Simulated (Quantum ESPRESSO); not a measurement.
# The crystal structure of TiC

Khamrabaevite (TiC), cubic, space group Fm3̄m (No. 225); a = 4.262 Å. This is the relaxed structure, by LDA in Quantum ESPRESSO.

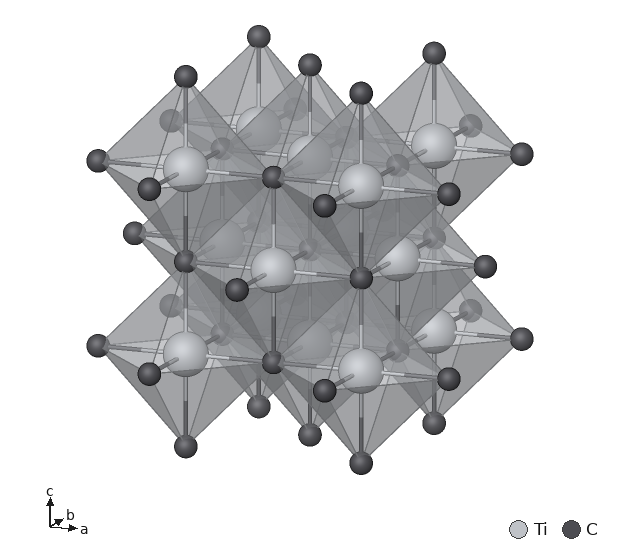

The Ti atoms sit inside the shaded polyhedra. Thin lines mark the conventional cell. Atoms beyond the cell are drawn where they complete the neighbours of those inside.

Each Ti has six C neighbours, 2.13 Å away, at the corners of a regular octahedron. The TiC₆ octahedra share edges and corners with one another. Each C is bound to six Ti. The bonds link all atoms into one three-dimensional net.

The conventional cell holds 4 formula units in 77.4 Å³, which makes a density of 5.14 g/cm³. The relaxed cell's volume is 4.5 % smaller than the measured one.

Measured cost: 11 s on 4 MPI ranks of Arm Neoverse V2, shared host (Quantum ESPRESSO's pw.x, cell relaxation, LDA, TiC, 2 atoms, k-mesh 13×13×13, cutoff 544.2 eV).

[This study's Quantum ESPRESSO runs used version 7.5.]
